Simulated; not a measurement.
**Single-point calculation, with input and output: TiAu**

- system: TiAu (2 atoms in the cell)
- method: DFT, PBEsol, plane waves, PAW, no spin polarisation

The structure derives from an entry of the Crystallography Open Database. Figures and captions count atoms from 1; the log counts them from 0 in places.

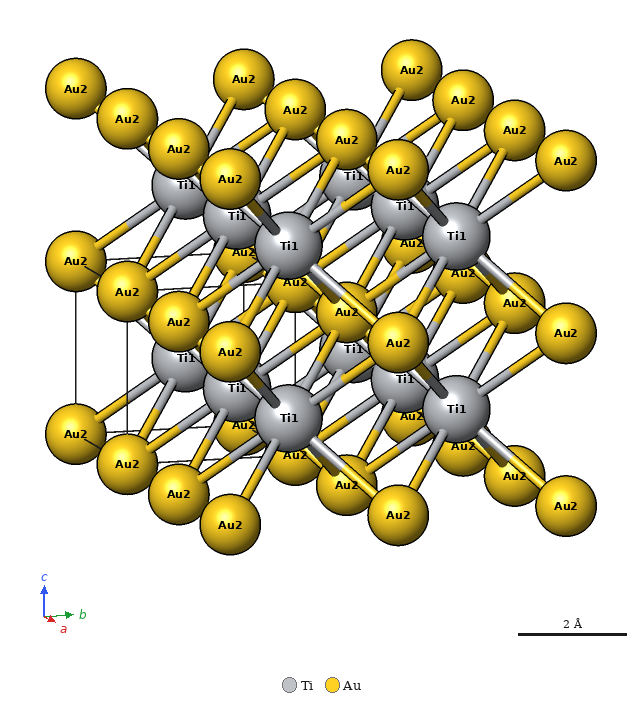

Fig. 1: The input geometry (ball-and-stick view of the cell of the calculation, repeated 3 × 2 × 2, seen slightly off an axis; atoms are numbered from 1 in the order of the input). An atom can appear more than once, as a periodic image. Near neighbours in the periodic cell (some may lie outside the picture): Ti has 8 Au at 2.82 Å; Au has 8 Ti at 2.82 Å.

## Input
```yaml
crystal:
  lattice:
    - [3.2539990221, 0.0, 0.0]
    - [0.0, 3.2539990221, 0.0]
    - [0.0, 0.0, 3.2539990221]
  atoms:
    - { symbol: Ti, position: [0.5, 0.5, 0.5] }
    - { symbol: Au, position: [0.0, 0.0, 0.0] }
basis:
  ecutwfc: 420
  ecutrho_ratio: 4
kpoints:
  mp_grid: { grid: [3, 3, 3] }
hamiltonian:
  xc: pbesol
scf:
  occupations: { method: gaussian, width: 0.05 }
  algorithm: density_mixing
output:
  forces: true
  stress: true
```

Machine: 4 threads of Arm Neoverse V1, 24 GiB of memory available, shared host.

Command:
```bash
dft run input.yaml --threads 4 --pin off --max-ram 9216MiB --backend cpu --events-out ev --progress --plain --runs-dir out
```

## Output
```
Engine: dft, aarch64-unknown-linux-gnu
Pseudopotentials: kind: paw
Pseudopotential: Ti, paw, valence charge 12, recommended cutoff 420 eV (normal), Ti.paw
Pseudopotential: Au, paw, valence charge 19, recommended cutoff 420 eV (normal), Au.paw
Functional definition: PBEsol
  exchange = pbesol_x
  correlation = pbesol_c
Crystal: 2 atoms, lattice volume = 34.455 Å³
Basis set: ecut = 420 eV, 691 PW (Γ), exchange–correlation on 48×48×48 points (8 copies of the dense FFT grid, shifted against one another)
Bands: 20, of which v1, the nominal top of the filled ones, is band 16 counted from 1 (15 counted from 0)
Symmetry: 48 space group operations
Space group: Pm-3m (ITA 221), of the structure as read, at distance tolerance 3.3e-5 Å
k-points: 4 of 27
Non-local potential: Ti, projectors of the file, l = 0: 3, l = 1: 2, l = 2: 3, l = 3: 1
Non-local potential: Au, projectors of the file, l = 0: 3, l = 1: 2, l = 2: 2, l = 3: 1
PAW form: soft (Blöchl's): semilocal exchange-correlation on the pseudo side does not see the compensation charge
PAW frozen core: Ti, regenerated for the run's functional, and the local potential with it (the file was generated under x = pbe(κ = 0.804, μ = 0.2195149727645171), c = pbe(β = 0.06672455060314922))
PAW frozen core: Au, regenerated for the run's functional, and the local potential with it (the file was generated under x = pbe(κ = 0.804, μ = 0.2195149727645171), c = pbe(β = 0.06672455060314922))
PAW one-centre angular grid: Ti, 590 points (default); XC on 64 Gauss nodes
PAW one-centre angular grid: Au, 590 points (default); XC on 64 Gauss nodes
Initial density: superposition of atomic densities (neutral atoms: chi_scale 0, normalization atom), corrected by the library's trained network
Initial wavefunctions: pseudopotential atomic-orbital guess
Functional: x = pbesol(κ = 0.804, μ = 0.12345679012345678), c = pbesol(β = 0.046)
SCF iter   1: F=—  HF=-15481.565520 eV  |F-HF|=—  |Δ(HF+E_count)|=         —  Δρ=8.80e-3  dr2=3.98e-2  ethr=1.77e-3  ⟨swp⟩=4.0  Hψ=303  notcnv=0
preconditioner: auto → none  [insulator: Δε(μ)=0.615 eV  Ē_g=5.946 eV  σ=0.050 eV  W_gap=0.96  n_scr=6 (ndim 8)  ℏωp=24.5 eV  f_vac=0.000  D(μ)=2.24/eV (n_scr^D=26)  ε∞_Penn≈18.0]
SCF iter   2: F=—  HF=-15481.558932 eV  |F-HF|=—  |Δ(HF+E_count)|=   6.59e-3  Δρ=2.98e-3  dr2=2.47e-3  ethr=1.28e-4  ⟨swp⟩=2.0  Hψ=128  notcnv=0
SCF iter   3: F=—  HF=-15481.558505 eV  |F-HF|=—  |Δ(HF+E_count)|=   4.27e-4  Δρ=7.08e-4  dr2=1.04e-4  ethr=7.97e-6  ⟨swp⟩=1.5  Hψ=83  notcnv=0
SCF iter   4: F=—  HF=-15481.558492 eV  |F-HF|=—  |Δ(HF+E_count)|=   1.27e-5  Δρ=9.53e-5  dr2=1.71e-6  ethr=3.35e-7  ⟨swp⟩=2.0  Hψ=98  notcnv=0
SCF iter   5: F=—  HF=-15481.558482 eV  |F-HF|=—  |Δ(HF+E_count)|=   9.92e-6  Δρ=2.60e-5  dr2=2.32e-7  ethr=5.51e-9  ⟨swp⟩=2.0  Hψ=116  notcnv=0
SCF iter   6: F=-15481.558482 eV  HF=-15481.558482 eV  |F-HF|=6.82e-10  |Δ(HF+E_count)|=   5.21e-8  Δρ=2.14e-6  dr2=1.19e-9  ethr=3.23e-10  ⟨swp⟩=4.2  Hψ=242  notcnv=0
SCF 1 converged in 6 iterations: F = -15481.558482 eV  dr2 = 1.19e-9
  greatest PAW one-centre occupation: 1.001 electrons in one spin orbital (limit 2), on the Au atom at site 1 (counted from 0), in its partial waves of l = 0
SCF converged after 6 iterations
Free energy (F): -15481.558482 eV
Harris-Foulkes:  -15481.558482 eV  (|F-HF|=6.82e-10)
Internal energy: -15481.555683 eV  (E = F + TS)
E sigma→0 (E₀):  -15481.557083 eV
Entropy (-TS):   -0.002799 eV (-1.400 meV/atom)
Fermi energy:    17.368304 eV
--- Per-component energies (eV) ---
  E_band       = -400.724405
  E_kinetic    = 875.928063
  E_local      = -2672.512647  (includes V_loc(G=0)·N_el)
  E_nonlocal   = 84.249223
  E_hartree    = 1120.506768
  E_xc         = -324.114802
  E_vxc        = -397.222711  (∫ρ·V_xc dr)
  E_paw        = -10586.648124  (= ΣΔE_a)
  E_vpaw       = -532.182255  (= ΣTr[D̂ρ^β])
  E_aug_tail   = 0.001509  (compensation charges beyond the density's cutoff)
  E_ewald      = -3979.414535
  E_core_change = 0.448863  (= ΣΔE_core)
  E_smearing   = -0.002799  (= −TS)
  E_closure    = 0.000000  (closes the sum)
  Σ components = -15481.558482   (vs F -15481.558482, Δ=0.00e0)
--- Forces (eV/Å), atoms counted from 1 ---
  atom   1  Ti     0.00000000    -0.00000000    -0.00000000
  atom   2  Au     0.00000000    -0.00000000     0.00000000
  max |Σ_I F_I| component: 6.57e-30 eV/Å
--- Stress (GPa, compression-positive) ---
       -4.690413      -0.000000       0.000000
       -0.000000      -4.690413       0.000000
        0.000000       0.000000      -4.690413
  P = ⅓ Tr σ = -4.6904 GPa (-46.904 kbar)
```

## Results in brief

```tsv
quantity	value
outcome	converged
space group (tolerance 0.01 Å)	Pm-3m (221)
electrons treated	31
free energy	−15481.5585 eV
Fermi energy	17.368 eV
pressure	−4.69 GPa
largest force (length of the vector)	under 0.001 eV/Å
peak memory	0.28 GiB
```

## Notes

Settings chosen away from the usual ones: kpoints.mp_grid.grid = [3, 3, 3], scf.algorithm = "density_mixing". These settings are looser than, or depart from, a standard set-up, so the numbers are not reference values for this system. Spin–orbit coupling is left out, which matters for Au.

Run time: the run behind this (2 atoms in its input) took 0.36 s of wall time on 4 threads of Arm Neoverse V1. The machine was shared, and the program was a development build.
